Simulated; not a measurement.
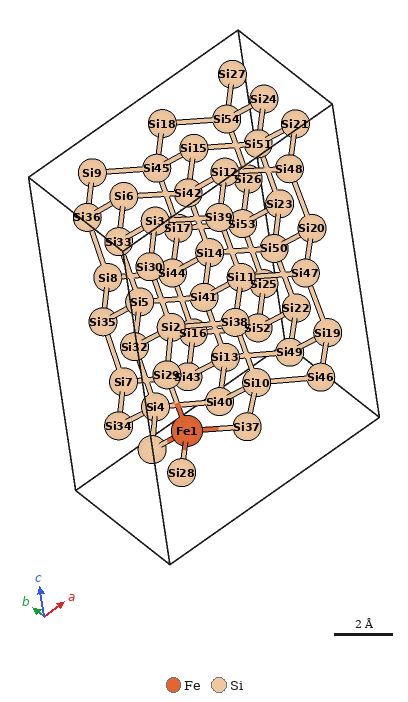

The structure as given in the input (ball-and-stick view of the cell of the calculation, seen slightly off an axis; atoms are numbered from 1 in the order of the input). Near neighbours in the crystal (not all of them lie inside the picture): Fe has 4 Si at 2.20 Å; Si has 4 Si at 2.35 to 2.36 Å; Si has 1 Fe at 2.20 Å and 3 Si at 2.36 Å.

## Run report: FeSi53 (charge −2), field-gradient calculation (part 1 of 4)

The run: field-gradient calculation of FeSi53 (defect cell, 54 atoms in the cell, total charge −2). Method and program: DFT, PBE, plane waves, PAW, spin-polarised.

Some settings of this run were made unusual or wrong on purpose. Figures and captions count atoms from 1; the log counts them from 0 in places.

Log
```
band count auto-derived: 415 (N_el = 230.0; filled up to band 115; 171 by the electrons, moments and atoms)
Engine: dft, x86_64-unknown-linux-gnu
Pseudopotentials: kind: paw
Pseudopotential: Fe, paw, valence charge 16, recommended cutoff 420 eV (normal), Fe.paw
Pseudopotential: Si, paw, valence charge 4, recommended cutoff 420 eV (normal), Si.paw
Functional definition: PBE
  parameter kappa = 0.804
  parameter beta = 0.06672455060314922
  exchange = pbe_x(kappa = kappa, mu = beta*pi^2/3)
  correlation = pbe_c(beta = beta)
Crystal: 54 atoms, lattice volume = 1078.977 Å³
Basis set: ecut = 420 eV, 21187 PW (Γ), exchange–correlation on 160×160×160 points (8 copies of the dense FFT grid, shifted against one another)
Bands: 415, of which v1, the nominal top of the filled ones, is band 115 counted from 1 (114 counted from 0)
Symmetry: 6 space group operations
Space group: R3m (ITA 160), of the structure as read, at distance tolerance 1.0e-4 Å
Magnetic group: BNS 160.65 (UNI 1295), of the structure as read, at distance tolerance 1.0e-4 Å
k-points: 4 of 8
Non-local potential: Fe, projectors of the file, l = 0: 3, l = 1: 2, l = 2: 3, l = 3: 1
Non-local potential: Si, projectors of the file, l = 0: 2, l = 1: 2, l = 2: 2
PAW form: soft (Blöchl's): semilocal exchange-correlation on the pseudo side does not see the compensation charge
PAW one-centre angular grid: Fe, 590 points (default); XC on 64 Gauss nodes
PAW one-centre angular grid: Si, 110 points (default); XC on 64 Gauss nodes
Initial density: superposition of atomic densities (chi_scale 0.1, normalization cell)
Starting moments: Σ|m| = 4 μB on 1 of 54 sites
Initial wavefunctions: pseudopotential atomic-orbital guess
Functional: x = pbe(κ = 0.804, μ = 0.2195149727645171), c = pbe(β = 0.06672455060314922)
SCF iter   1: F=—  HF=-38302.650887 eV  |F-HF|=—  |Δ(HF+E_count)|=         —  Δρ=5.62e-2 (↑5.62e-2 ↓3.07e-2)  dr2=1.77e1  dr2_m=1.61e1  M=0.479 μB ∫|m|=0.528 μB  β_m=0.30  ethr=3.10e-3  ⟨swp⟩=8.2  Hψ=17637  notcnv=0
Mixer restart at iter 1: flushing history
preconditioner: auto → Kerker (q_TF=auto, 2.109 Å⁻¹)  [metal: Δε(μ)=0.328 eV  Ē_g=14.815 eV  σ=5.000 eV  W_gap=0.04  n_scr=168 (ndim 8)  ℏωp=16.8 eV  f_vac=0.000  D(μ)=24.60/eV (n_scr^D=168)]
spin=Collinear: Kerker preconditioning applied to the charge; magnetization (m = ρ↑ − ρ↓) channel mixes plain (no charge-response kernel on spin).
SCF iter   2: F=—  HF=-38298.990743 eV  |F-HF|=—  |Δ(HF+E_count)|=    3.66e0  Δρ=3.16e-2 (↑3.08e-2 ↓3.16e-2)  dr2=4.81e0  dr2_m=8.33e0  M=0.400 μB ∫|m|=0.462 μB  β_m=0.54  ethr=3.10e-3  ⟨swp⟩=2.0  Hψ=4790  notcnv=0
SCF iter   3: F=—  HF=-38298.917007 eV  |F-HF|=—  |Δ(HF+E_count)|=   7.37e-2  Δρ=2.05e-2 (↑2.05e-2 ↓6.42e-3)  dr2=3.22e0  dr2_m=1.30e0  M=0.151 μB ∫|m|=0.173 μB  β_m=0.56  ethr=2.09e-3  ⟨swp⟩=2.0  Hψ=5581  notcnv=0
SCF iter   4: F=—  HF=-38298.080538 eV  |F-HF|=—  |Δ(HF+E_count)|=   8.36e-1  Δρ=3.34e-3 (↑2.62e-3 ↓3.34e-3)  dr2=6.47e-1  dr2_m=1.80e-3  M=0.016 μB ∫|m|=0.036 μB  β_m=0.65  ethr=1.40e-3  ⟨swp⟩=2.0  Hψ=4532  notcnv=0
SCF iter   5: F=—  HF=-38298.016787 eV  |F-HF|=—  |Δ(HF+E_count)|=   6.38e-2  Δρ=1.36e-3 (↑8.35e-4 ↓1.36e-3)  dr2=4.53e-2  dr2_m=7.95e-4  M=-0.006 μB ∫|m|=0.007 μB  β_m=0.82  ethr=2.81e-4  ⟨swp⟩=2.0  Hψ=3821  notcnv=0
SCF iter   6: F=—  HF=-38298.033561 eV  |F-HF|=—  |Δ(HF+E_count)|=   1.68e-2  Δρ=9.79e-4 (↑8.69e-4 ↓9.79e-4)  dr2=3.94e-2  dr2_m=3.19e-5  M=-0.002 μB ∫|m|=0.002 μB  β_m=0.91  ethr=1.97e-5  ⟨swp⟩=1.8  Hψ=4322  notcnv=0
SCF iter   7: F=—  HF=-38298.035074 eV  |F-HF|=—  |Δ(HF+E_count)|=   1.51e-3  Δρ=8.51e-5 (↑5.78e-5 ↓8.51e-5)  dr2=3.20e-4  dr2_m=5.00e-6  M=0.000 μB ∫|m|=0.001 μB  β_m=0.96  ethr=1.71e-5  ⟨swp⟩=2.0  Hψ=4262  notcnv=0
SCF iter   8: F=—  HF=-38298.035189 eV  |F-HF|=—  |Δ(HF+E_count)|=   1.15e-4  Δρ=1.52e-5 (↑1.30e-5 ↓1.52e-5)  dr2=8.63e-6  dr2_m=6.11e-7  M=-0.000 μB ∫|m|=0.000 μB  β_m=0.96  ethr=1.39e-7  ⟨swp⟩=2.8  Hψ=7015  notcnv=0
SCF iter   9: F=—  HF=-38298.035172 eV  |F-HF|=—  |Δ(HF+E_count)|=   1.68e-5  Δρ=7.35e-6 (↑7.35e-6 ↓3.05e-6)  dr2=1.56e-6  dr2_m=5.41e-8  M=-0.000 μB ∫|m|=0.000 μB  β_m=0.95  ethr=3.75e-9  ⟨swp⟩=2.2  Hψ=5980  notcnv=0
SCF iter  10: F=—  HF=-38298.035172 eV  |F-HF|=—  |Δ(HF+E_count)|=   1.86e-7  Δρ=1.88e-6 (↑1.88e-6 ↓1.63e-6)  dr2=1.67e-7  dr2_m=1.76e-10  M=0.000 μB ∫|m|=0.000 μB  β_m=0.98  ethr=6.80e-10  ⟨swp⟩=1.5  Hψ=3370  notcnv=0
SCF iter  11: F=—  HF=-38298.035172 eV  |F-HF|=—  |Δ(HF+E_count)|=  2.62e-10  Δρ=5.12e-7 (↑4.27e-7 ↓5.12e-7)  dr2=1.89e-8  dr2_m=1.90e-11  M=0.000 μB ∫|m|=0.000 μB  β_m=0.99  ethr=7.27e-11  ⟨swp⟩=2.0  Hψ=3710  notcnv=0
SCF iter  12: F=-38298.035172 eV  HF=-38298.035172 eV  |F-HF|=4.36e-8  |Δ(HF+E_count)|=   4.02e-9  Δρ=8.88e-7 (↑8.88e-7 ↓8.74e-7)  dr2=4.41e-8  dr2_m=5.80e-13  M=0.000 μB ∫|m|=0.000 μB  ethr=8.23e-12  ⟨swp⟩=7.8  Hψ=11799  notcnv=0
SCF 1 converged in 12 iterations: F = -38298.035172 eV  dr2 = 4.41e-8
  greatest PAW one-centre occupation: 1.001 electrons in one spin orbital (limit 2), on the Fe atom at site 0 (counted from 0), in its partial waves of l = 1
```

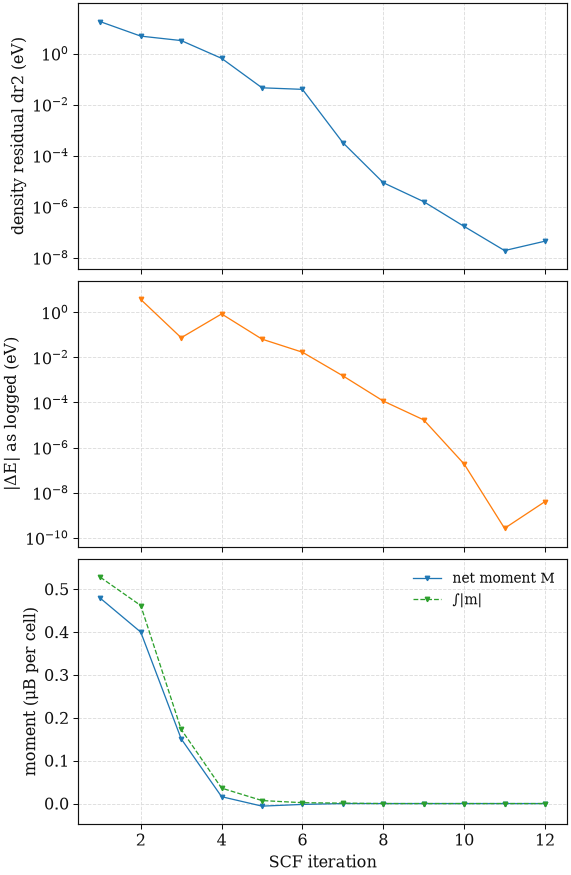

Convergence of the self-consistent field: density residual dr2, size of the energy change and magnetic moment against the SCF iteration. The residual comes down, with one marked jump up, by a factor of about 2.5, at step 12. The net moment goes from 0.5 to 0.0 μB per cell, and ∫|m| falls to zero.

```
WARN: the starting moments were not kept: the SCF closed with an absolute magnetisation of 7.8e-7 μB, where they sum to 4 μB in size (1 site). That is at most 0.1 of that sum. Measured as dr2_m measures the in/out step, that magnetisation stands 4.6e-13 eV from none, at or under the dr2_threshold of 1.0e-7 eV: it is no larger than a step whose dr2_m would equal this threshold. The system may hold no moment; this SCF shows only that its start led to no more than that. To try another start: raise the starting moments (crystal.atoms[].spin, magnetization.per_species, magnetization.initial_magnetization, or on a non-collinear deck that types none of these the spinor_matrix: blocks that start its atoms; where the total moment is fixed, keep their sum and leave initial_magnetization as it is; typed ones take the place of any that the run laid by itself, positive ones on a crystal's lanthanoids without a Hubbard term where scf.initial_density.shell_occupations: [] is typed) or, if the notice of its spin-set hold's release reads "site moments contracting" or "site moments show no strong build", lengthen the hold (scf.mixing.spin_hold: { on: { confirm: 4 } }). Each may lead to a state that holds a moment. A second SCF, from the converged charge density, with the starting moments and any scf.initial_density.shell_occupations laid on it anew, would have followed, and was not run: the deck does not ask for one (magnetization.retry_lost_moments is false, the default). To let it run, set magnetization.retry_lost_moments: true and run the deck again, where that key's refused combinations let it; where memory then withholds it, that run's warning says so.
SCF converged after 12 iterations
Magnetization: 0.0000 μB (115.0000 up, 115.0000 down)
Absolute magnetization: 0.0000 μB (∫|ρ↑−ρ↓|, with the PAW one-centre terms)
Spin contamination: 0.0000 ħ² per cell (⟨S²⟩ above its minimum at these occupations)
Per-site moments (μB) at R_I (Å): [(5.072986770199105e-7, 0.9083053054773346), (-9.108156348008526e-10, 0.9704988022020855), (-1.2055054841777485e-9, 0.9705609497180869), (-9.108156693984594e-10, 0.9704988022020854), (-7.94305581446214e-10, 0.9716748863903615), (-8.672442373693378e-10, 0.9705218401642446), (-1.2055055312078608e-9, 0.9705609497180869), (-8.672442329041295e-10, 0.9705218401642446), (-9.771525114306071e-10, 0.9702453480398798), (-9.108156345128485e-10, 0.9704988022020854), (-7.943055172198402e-10, 0.9716748863903615), (-8.67244204067981e-10, 0.9705218401642446), (-7.943056068150446e-10, 0.9716748863903615), (-1.2309900570280726e-9, 0.9717382342248967), (-7.520312840035775e-10, 0.9717409007000637), (-8.672442761673443e-10, 0.9705218401642446), (-7.520312425676832e-10, 0.9717409007000637), (-8.226589943957566e-10, 0.9717822642627533), (-1.2055054656267368e-9, 0.9705609497180869), (-8.672441892799254e-10, 0.9705218401642446), (-9.77152447698806e-10, 0.9702453480398798), (-8.672442762117716e-10, 0.9705218401642446), (-7.520312830636045e-10, 0.9717409007000637), (-8.226589668182433e-10, 0.9717822642627533), (-9.771525182355544e-10, 0.9702453480398798), (-8.226590073468857e-10, 0.9717822642627533), (-8.72784165619705e-10, 0.9702505564132728), (-1.179467109135631e-9, 0.9083053054773346), (-1.3036462102274277e-9, 0.9083744400373999), (-7.757696131043598e-10, 0.9702453480398798), (-1.3036462258126555e-9, 0.9083744400373999), (-8.047067657873103e-10, 0.9704988022020855), (-6.809491207146562e-10, 0.9705218401642446), (-7.757696713333861e-10, 0.9702453480398798), (-6.809491121762154e-10, 0.9705218401642446), (-7.457374748577526e-10, 0.9702505564132728), (-1.3036461922553842e-9, 0.9083744400373999), (-8.047067929514897e-10, 0.9704988022020855), (-6.809491210501577e-10, 0.9705218401642446), (-8.047067833474863e-10, 0.9704988022020854), (-5.046192844420915e-10, 0.9718715763005286), (-8.739313154032075e-10, 0.970529798471891), (-6.809490846099918e-10, 0.9705218401642446), (-8.739313299703629e-10, 0.970529798471891), (-4.885923804284919e-10, 0.9719837327024838), (-7.757696297568887e-10, 0.9702453480398798), (-6.809491417582149e-10, 0.9705218401642446), (-7.457373717612049e-10, 0.9702505564132728), (-6.809491073089284e-10, 0.9705218401642446), (-8.739313230937504e-10, 0.970529798471891), (-4.885924151396723e-10, 0.9719837327024838), (-7.457374610593149e-10, 0.9702505564132728), (-4.88592329166277e-10, 0.9719837327024838), (-9.8155559489368e-10, 0.9719943572874539)]
Free energy (F): -38298.035172 eV
Harris-Foulkes:  -38298.035172 eV  (|F-HF|=4.36e-8)
Internal energy: -37989.355066 eV  (E = F + TS)
E sigma→0 (E₀):  -38143.695119 eV
Entropy (-TS):   -308.680106 eV (-5716.298 meV/atom)
Fermi energy:    6.209793 eV
--- Per-component energies (eV) ---
  E_band       = -15.806416
  E_kinetic    = 2646.082060
  E_local      = -5998.175271  (includes V_loc(G=0)·N_el)
  E_nonlocal   = 1603.613162
  E_hartree    = 2394.876829
  E_xc         = -3047.517731
  E_vxc        = -2633.509286  (∫ρ·V_xc dr)
  E_paw        = -28534.980289  (= ΣΔE_a)
  E_vpaw       = -423.590786  (= ΣTr[D̂ρ^β])
  E_aug_tail   = 0.001155  (compensation charges beyond the density's cutoff)
  E_ewald      = -7053.254983
  E_smearing   = -308.680106  (= −TS)
  E_closure    = -0.000000  (closes the sum)
  E_deformation_potential = -25.324448  (in the stress; not in F)
  Σ components = -38298.035172   (vs F -38298.035172, Δ=0.00e0)
--- Forces (eV/Å), atoms counted from 1 ---
  atom   1  Fe     0.00746904     0.00746904     0.00746904
  atom   2  Si     0.03089026     0.03089026    -0.10973407
  atom   3  Si    -0.02746322    -0.02746322    -0.11053881
  atom   4  Si     0.03089026    -0.10973407     0.03089026
  atom   5  Si     0.00452207    -0.00473289    -0.00473289
  atom   6  Si     0.10652545    -0.03006392     0.03026236
  atom   7  Si    -0.02746322    -0.11053881    -0.02746322
  atom   8  Si     0.10652545     0.03026236    -0.03006392
  atom   9  Si    -0.01460568     0.01354546     0.01354546
  atom  10  Si    -0.10973407     0.03089026     0.03089026
  atom  11  Si    -0.00473289     0.00452207    -0.00473289
  atom  12  Si    -0.03006392     0.10652545     0.03026236
  atom  13  Si    -0.00473289    -0.00473289     0.00452207
  atom  14  Si     0.00466291     0.00466291     0.00466291
  atom  15  Si     0.00009645     0.00009645     0.01427607
  atom  16  Si    -0.03006392     0.03026236     0.10652545
  atom  17  Si     0.00009645     0.01427607     0.00009645
  atom  18  Si    -0.01368566     0.00001722     0.00001722
  atom  19  Si    -0.11053881    -0.02746322    -0.02746322
  atom  20  Si     0.03026236     0.10652545    -0.03006392
  atom  21  Si     0.01354546    -0.01460568     0.01354546
  atom  22  Si     0.03026236    -0.03006392     0.10652545
  atom  23  Si     0.01427607     0.00009645     0.00009645
  atom  24  Si     0.00001722    -0.01368566     0.00001722
  atom  25  Si     0.01354546     0.01354546    -0.01460568
  atom  26  Si     0.00001722     0.00001722    -0.01368566
  atom  27  Si    -0.01406649    -0.01406649    -0.01406649
  atom  28  Si    -0.85549523    -0.85549523    -0.85549523
  atom  29  Si     0.85251775     0.85251775    -0.85634776
  atom  30  Si    -0.00048964    -0.00048964     0.08213900
  atom  31  Si     0.85251775    -0.85634776     0.85251775
  atom  32  Si     0.03411716     0.01487033     0.01487033
  atom  33  Si    -0.01539375    -0.03424856     0.01453765
  atom  34  Si    -0.00048964     0.08213900    -0.00048964
  atom  35  Si    -0.01539375     0.01453765    -0.03424856
  atom  36  Si    -0.07898643     0.00043463     0.00043463
  atom  37  Si    -0.85634776     0.85251775     0.85251775
  atom  38  Si     0.01487033     0.03411716     0.01487033
  atom  39  Si    -0.03424856    -0.01539375     0.01453765
  atom  40  Si     0.01487033     0.01487033     0.03411716
  atom  41  Si     0.00049622     0.00049622     0.00049622
  atom  42  Si    -0.01550025    -0.01550025     0.03421175
  atom  43  Si    -0.03424856     0.01453765    -0.01539375
  atom  44  Si    -0.01550025     0.03421175    -0.01550025
  atom  45  Si    -0.00101528     0.00111912     0.00111912
  atom  46  Si     0.08213900    -0.00048964    -0.00048964
  atom  47  Si     0.01453765    -0.01539375    -0.03424856
  atom  48  Si     0.00043463    -0.07898643     0.00043463
  atom  49  Si     0.01453765    -0.03424856    -0.01539375
  atom  50  Si     0.03421175    -0.01550025    -0.01550025
  atom  51  Si     0.00111912    -0.00101528     0.00111912
  atom  52  Si     0.00043463     0.00043463    -0.07898643
  atom  53  Si     0.00111912     0.00111912    -0.00101528
  atom  54  Si    -0.00126781    -0.00126781    -0.00126781
  max |Σ_I F_I| component: 1.15e-7 eV/Å
--- Stress (GPa, compression-positive) ---
       14.517661      -0.001267      -0.001267
       -0.001267      14.517661      -0.001267
       -0.001267      -0.001267      14.517661
  P = ⅓ Tr σ = 14.5177 GPa (145.177 kbar)
```

The run behind this (54 atoms in its input) took 2.2 min of wall time on 4 threads of Intel Xeon Platinum 8259CL (Skylake/Cascade Lake), with a peak memory of 5.6 GiB. Launch command: `dft run input.yaml --threads 4 --pin off --max-ram 8192MiB --backend cpu --events-out ev --progress --plain --runs-dir out`. The host was shared with other jobs. The program was a development build.
